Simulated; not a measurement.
# Electron–phonon coupling in W

Tungsten (W), cubic, space group Im3̄m (No. 229), a = 3.184 Å. Computed with PBE: phonons by linear response on 4 × 4 × 4 wavevectors.

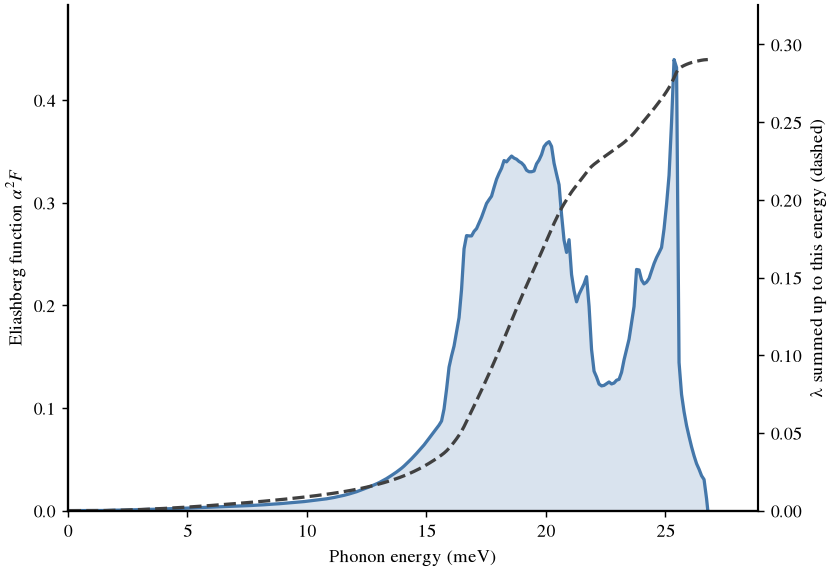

α²F counts the phonons at each energy, weighted by how strongly they scatter electrons at the Fermi level; λ is twice the integral of α²F(ω)/ω. The dashed line ends at λ = 0.29. Phonons under 19.2 meV supply half of it. The logarithmic mean of the phonon energies, weighted by the coupling, is 18.6 meV.

Spin–orbit coupling is left out; with W in the crystal it can change these values noticeably.

Measured cost: 91 s on 16 threads of Arm Neoverse V2, shared host (DFPT phonons and electron-phonon coupling, PBE, W, 1 atom, k-mesh 16×16×16, cutoff 843.6 eV, q-mesh 4×4×4).
